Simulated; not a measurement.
**C2H6Sn: geometry relaxation (part 1 of 2)**

- system: C2H6Sn
- method: RKS PBE0-D4/def2-TZVP

Figures and captions count atoms from 1; the log counts them from 0 in places.

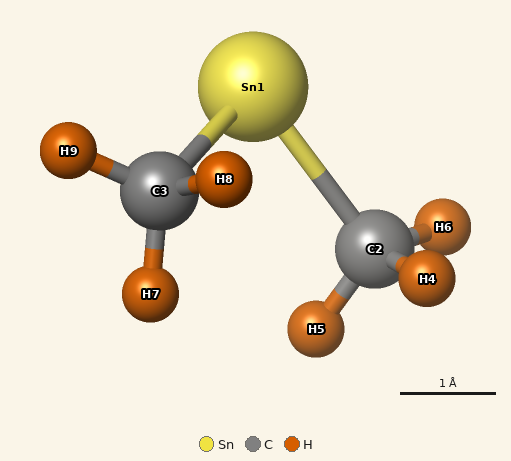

**Figure 1.** The input geometry (ball-and-stick view, seen at a tilt; atoms are numbered from 1 in the order of the input). Sticks mark near contacts.

## Input file
```yaml
crystal:
  periodic: [false, false, false]
  atoms:
    - {symbol: Sn, position_ang: [1.251721, -0.121131, -0.825764]}
    - {symbol: C, position_ang: [1.158203, 0.004679, 1.359682]}
    - {symbol: C, position_ang: [-0.797949, 0.720424, -1.060952]}
    - {symbol: H, position_ang: [0.914410, 1.031218, 1.652221]}
    - {symbol: H, position_ang: [0.361111, -0.645391, 1.731602]}
    - {symbol: H, position_ang: [2.097456, -0.283155, 1.833409]}
    - {symbol: H, position_ang: [-1.502688, 0.478807, -0.253865]}
    - {symbol: H, position_ang: [-0.663210, 1.807124, -1.007442]}
    - {symbol: H, position_ang: [-1.254768, 0.511191, -2.031852]}
basis:
  gaussian: {orbitals: def2-TZVP}
hamiltonian: {xc: pbe0, dispersion: d4}
relax: {f_tol: 0.005, max_steps: 200}
```

Machine: 8 threads of Intel Xeon, 31 GiB of memory available, shared host.

Command:
```bash
dft run in.yaml --threads 8 --pin off --events-out ev --progress --plain --max-ram 19148MiB
```

## Output
```
Functional definition: PBE0
  name "PBE0"
  cite "Adamo & Barone, J. Chem. Phys. 110, 6158 (1999) doi:10.1063/1.478522"
  cite "Perdew, Burke & Ernzerhof, Phys. Rev. Lett. 77, 3865 (1996) doi:10.1103/PhysRevLett.77.3865"
  parent pbe
  parameter a = 0.25
  parameter kappa = 0.804
  parameter beta = 0.06672455060314922
  exchange = (1 - a)*pbe_x(kappa = kappa, mu = beta*pi^2/3) + a*exact_x
  correlation = pbe_c(beta = beta)
1085 factors; their error is unknown
mean field evaluation 1: about -7987.6645 eV, gradient 7.5e1 eV
mean field evaluation 2: about -7971.1277 eV, gradient 1.0e2 eV
mean field evaluation 4: about -8000.9660 eV, gradient 3.9e0 eV
mean field evaluation 8: about -8001.0634 eV, gradient 3.6e-1 eV
mean field evaluation 16: about -8001.0635 eV, gradient 2.8e-5 eV
mean field -8001.06354731 eV, -294.0336620479 hartree, gradient 2.8e-5 eV, S^2 0.000000; 0 other end points of the search recorded, 0 dependent functions left out
the calculation of the forces begins
reference -8001.06357803 eV, -294.0336631771 hartree; 20, 20 occupied and 128, 128 virtual orbitals, 1085 factors
relax step   1: F+E_penalty+E_count = -8001.20222529 eV  Δ(F+E_penalty+E_count) = +0.000e0 eV  max|allowed force component| = 5.022e-1 eV/Å  Δτ_max = 0.0000 Å  (29 SCF iters, accepted)
these checks for a lower state are left out or cut short: starts, cluster_reference, orbital_swaps, neighbouring_geometries, increment
1085 factors; their error is unknown
mean field -8001.07303130 eV, -294.0340105780 hartree, gradient 1.0e-5 eV, S^2 0.000000; 0 other end points of the search recorded, 0 dependent functions left out
[... from here on the field's lines of each further geometry are left out, up to the last ...]
relax step   2: F+E_penalty+E_count = -8001.21202966 eV  Δ(F+E_penalty+E_count) = -9.804e-3 eV  max|allowed force component| = 3.354e-1 eV/Å  Δτ_max = 0.1060 Å  (31 SCF iters, accepted)
relax step   3: F+E_penalty+E_count = -8001.22171216 eV  Δ(F+E_penalty+E_count) = -9.683e-3 eV  max|allowed force component| = 1.581e-1 eV/Å  Δτ_max = 0.0419 Å  (31 SCF iters, accepted)
relax step   4: F+E_penalty+E_count = -8001.22280220 eV  Δ(F+E_penalty+E_count) = -1.090e-3 eV  max|allowed force component| = 6.400e-2 eV/Å  Δτ_max = 0.0161 Å  (31 SCF iters, accepted)
relax step   5: F+E_penalty+E_count = -8001.22406607 eV  Δ(F+E_penalty+E_count) = -1.264e-3 eV  max|allowed force component| = 8.966e-3 eV/Å  Δτ_max = 0.0493 Å  (32 SCF iters, accepted)
relax step   6: F+E_penalty+E_count = -8001.22471750 eV  Δ(F+E_penalty+E_count) = -6.514e-4 eV  max|allowed force component| = 6.078e-2 eV/Å  Δτ_max = 0.0670 Å  (31 SCF iters, accepted)
relax step   7: F+E_penalty+E_count = -8001.22494457 eV  Δ(F+E_penalty+E_count) = -2.271e-4 eV  max|allowed force component| = 3.563e-2 eV/Å  Δτ_max = 0.0119 Å  (31 SCF iters, accepted)
relax step   8: F+E_penalty+E_count = -8001.22512971 eV  Δ(F+E_penalty+E_count) = -1.851e-4 eV  max|allowed force component| = 1.357e-2 eV/Å  Δτ_max = 0.0262 Å  (30 SCF iters, accepted)
relax step   9: F+E_penalty+E_count = -8001.22518410 eV  Δ(F+E_penalty+E_count) = -5.439e-5 eV  max|allowed force component| = 9.309e-3 eV/Å  Δτ_max = 0.0174 Å  (31 SCF iters, accepted)
relax step  10: F+E_penalty+E_count = -8001.22515530 eV  Δ(F+E_penalty+E_count) = +2.880e-5 eV  max|allowed force component| = 1.622e-2 eV/Å  Δτ_max = 0.0275 Å  (30 SCF iters, rejected (line search))
relax step  11: F+E_penalty+E_count = -8001.22522187 eV  Δ(F+E_penalty+E_count) = -3.777e-5 eV  max|allowed force component| = 4.618e-3 eV/Å  Δτ_max = 0.0134 Å  (30 SCF iters, accepted)
relax step  12: F+E_penalty+E_count = -8001.22526157 eV  Δ(F+E_penalty+E_count) = -3.970e-5 eV  max|allowed force component| = 8.789e-3 eV/Å  Δτ_max = 0.0256 Å  (29 SCF iters, accepted)
relax step  13: F+E_penalty+E_count = -8001.22528756 eV  Δ(F+E_penalty+E_count) = -2.598e-5 eV  max|allowed force component| = 7.053e-3 eV/Å  Δτ_max = 0.0155 Å  (30 SCF iters, accepted)
relax step  14: F+E_penalty+E_count = -8001.22531834 eV  Δ(F+E_penalty+E_count) = -3.078e-5 eV  max|allowed force component| = 9.835e-3 eV/Å  Δτ_max = 0.0267 Å  (29 SCF iters, accepted)
relax step  15: F+E_penalty+E_count = -8001.22533336 eV  Δ(F+E_penalty+E_count) = -1.503e-5 eV  max|allowed force component| = 5.934e-3 eV/Å  Δτ_max = 0.0112 Å  (31 SCF iters, accepted)
relax step  16: F+E_penalty+E_count = -8001.22533622 eV  Δ(F+E_penalty+E_count) = -2.863e-6 eV  max|allowed force component| = 6.303e-3 eV/Å  Δτ_max = 0.0135 Å  (31 SCF iters, accepted)
relax step  17: F+E_penalty+E_count = -8001.22533705 eV  Δ(F+E_penalty+E_count) = -8.208e-7 eV  max|allowed force component| = 5.571e-3 eV/Å  Δτ_max = 0.0208 Å  (30 SCF iters, accepted)
relax step  18: F+E_penalty+E_count = -8001.22533803 eV  Δ(F+E_penalty+E_count) = -9.835e-7 eV  max|allowed force component| = 1.485e-2 eV/Å  Δτ_max = 0.0075 Å  (31 SCF iters, accepted)
the calculation of the forces begins
reference -8001.08597378 eV, -294.0344862057 hartree; 20, 20 occupied and 128, 128 virtual orbitals, 1085 factors
relax step  19: F+E_penalty+E_count = -8001.22534681 eV  Δ(F+E_penalty+E_count) = -8.785e-6 eV  max|allowed force component| = 2.352e-3 eV/Å  Δτ_max = 0.0039 Å  (32 SCF iters, accepted)
1085 factors; their error is unknown
mean field evaluation 160: about -8001.0859 eV, gradient 6.4e-2 eV
```

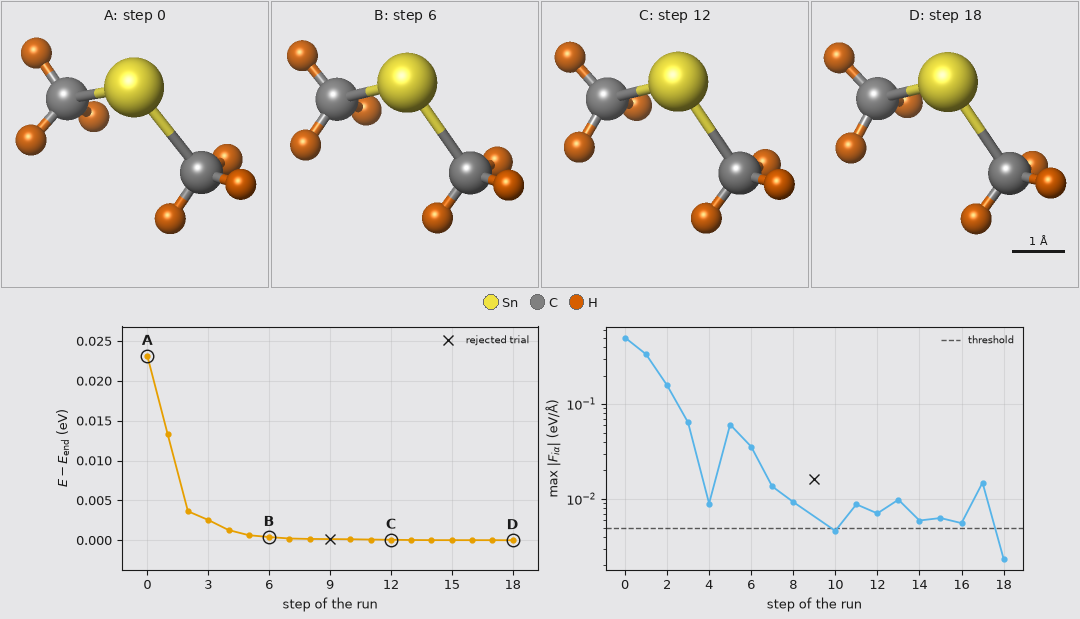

**Figure 2.** Frames of the relaxation (ball-and-stick view, seen at a tilt) above the curves, on which the letters mark them (the first geometry is step 0 here and step 1 in the log).

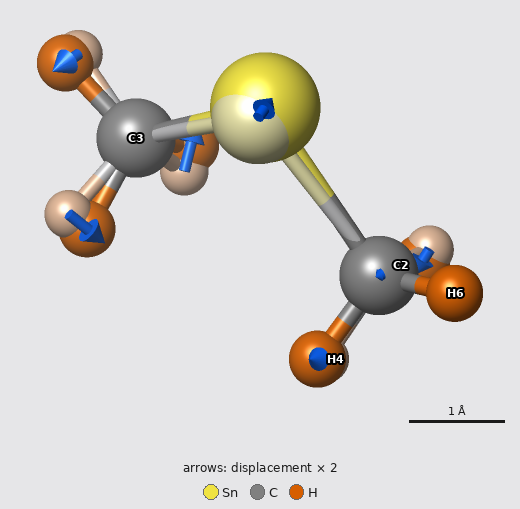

**Figure 3.** Start (faint) and end (solid) with the displacements as blue arrows, magnified 2 times (ball-and-stick view, seen at a tilt). The two geometries are laid on each other by the best rigid fit. Over 18 geometry steps the energy falls by 0.023 eV. The largest force component goes from 0.5 to 0.0024 eV/Å. The line search rejected the trial step at point 9 (counted from 0) and went back. H7 moves most after the best rigid fit: 0.28 Å. By element the largest moves are H 0.28 Å, Sn 0.17 Å, C 0.04 Å. Among the contacts that change: Sn1–C3 2.228 → 2.190 Å. Among the angles that change: Sn1–C3–H7 115.4° → 109.8°, Sn1–C3–H8 104.8° → 108.8°, H8–C3–H9 106.5° → 108.8°. (Atoms are counted from 1 in the order of the input.)

```
mean field -8001.08594327 eV, -294.0344850842 hartree, gradient 2.4e-5 eV, S^2 0.000000; 1 other end points of the search recorded, 0 dependent functions left out
the calculation of the forces begins
reference -8001.08597378 eV, -294.0344862057 hartree; 20, 20 occupied and 128, 128 virtual orbitals, 1085 factors
Total energy: -8001.22537733 eV, -294.0396091916 hartree
Atom 0 at     1.155647    -0.258482    -0.824389 Å, force    -0.000581    -0.000278     0.000070 eV/Å
Atom 1 at     1.165591     0.044510     1.344776 Å, force     0.002352     0.001351    -0.000814 eV/Å
Atom 2 at    -0.791684     0.715839    -1.060697 Å, force    -0.000513     0.002077    -0.000906 eV/Å
Atom 3 at     1.022071     1.106098     1.569656 Å, force    -0.000082    -0.000236    -0.000017 eV/Å
Atom 4 at     0.318285    -0.494261     1.782325 Å, force    -0.000840    -0.000995     0.000777 eV/Å
Atom 5 at     2.084850    -0.300556     1.818769 Å, force    -0.001066     0.000035     0.000110 eV/Å
Atom 6 at    -1.525596     0.241186    -0.401840 Å, force     0.000557     0.000158    -0.000966 eV/Å
Atom 7 at    -0.704733     1.761235    -0.745029 Å, force    -0.000315    -0.001946    -0.000311 eV/Å
Atom 8 at    -1.160145     0.688197    -2.086533 Å, force     0.000488    -0.000166     0.002058 eV/Å
Dipole moment:    -0.032326     0.021393     0.032289 e Å
```

## Trajectory as extended XYZ (Å, eV, eV/Å), 19 frames, from step=1 to step=19
```
9
Properties=species:S:1:pos:R:3:forces:R:3 step=1 energy=-8001.20222
Sn    1.2517   -0.1211   -0.8258   -0.5022   0.1244   0.0283
C     1.1582    0.0047    1.3597    0.1360   0.0103  -0.0243
C    -0.7979    0.7204   -1.0610    0.1030   0.0095   0.0898
H     0.9144    1.0312    1.6522   -0.0378  -0.0192  -0.0019
H     0.3611   -0.6454    1.7316   -0.0418   0.0065  -0.0092
H     2.0975   -0.2832    1.8334   -0.0026  -0.0029   0.0175
H    -1.5027    0.4788   -0.2539    0.2045  -0.1628  -0.1300
H    -0.6632    1.8071   -1.0074    0.0856   0.1094  -0.0414
H    -1.2548    0.5112   -2.0319    0.0551  -0.0752   0.0712
9
Properties=species:S:1:pos:R:3:forces:R:3 step=2 energy=-8001.21203
Sn    1.1990   -0.1071   -0.8226    0.3354  -0.1291  -0.1148
C     1.1604    0.0065    1.3627   -0.0408   0.0583  -0.0047
C    -0.7808    0.7486   -1.0752   -0.3332   0.1007   0.2493
H     0.9495    1.0391    1.6603   -0.0234  -0.0176   0.0399
H     0.3322   -0.6131    1.7228   -0.0060   0.0143   0.0385
H     2.0844   -0.3218    1.8424   -0.0333   0.0043  -0.0743
H    -1.4181    0.4161   -0.2420    0.0300   0.1302  -0.2205
H    -0.7135    1.8463   -1.0231    0.0097  -0.1550   0.0215
H    -1.2487    0.4892   -2.0283    0.0618  -0.0063   0.0652
9
Properties=species:S:1:pos:R:3:forces:R:3 step=3 energy=-8001.22171
Sn    1.2163   -0.1216   -0.8321    0.0093  -0.0073   0.0264
C     1.1507    0.0136    1.3521    0.0787  -0.0055   0.0092
C    -0.7815    0.7369   -1.0561   -0.1581   0.0379   0.0378
H     0.9395    1.0452    1.6523   -0.0121  -0.0090  -0.0088
H     0.3297   -0.6077    1.7249   -0.0043   0.0009  -0.0049
H     2.0812   -0.3105    1.8203   -0.0238   0.0075   0.0156
H    -1.4527    0.4182   -0.2483    0.0959   0.0300  -0.1277
H    -0.6911    1.8304   -0.9915    0.0154  -0.0699   0.0024
H    -1.2279    0.4993   -2.0246   -0.0010   0.0154   0.0501
9
Properties=species:S:1:pos:R:3:forces:R:3 step=4 energy=-8001.22280
Sn    1.2156   -0.1262   -0.8305   -0.0178  -0.0099   0.0017
C     1.1564    0.0129    1.3542    0.0307   0.0089  -0.0028
C    -0.7866    0.7337   -1.0595   -0.0620   0.0271   0.0298
H     0.9420    1.0462    1.6460   -0.0124  -0.0043   0.0053
H     0.3337   -0.6061    1.7270   -0.0072   0.0013   0.0029
H     2.0840   -0.3069    1.8305   -0.0097   0.0030  -0.0094
H    -1.4615    0.4133   -0.2587    0.0524   0.0053  -0.0640
H    -0.6852    1.8242   -0.9813    0.0066  -0.0274   0.0037
H    -1.2341    0.5128   -2.0307    0.0194  -0.0038   0.0329
```

Time and hardware: the PBE0-D4/def2-TZVP relaxation behind this (9 atoms in its input) took 13 s of wall time on 8 threads of Intel Xeon 6975P-C. The machine was shared with other jobs. The program was a development build.
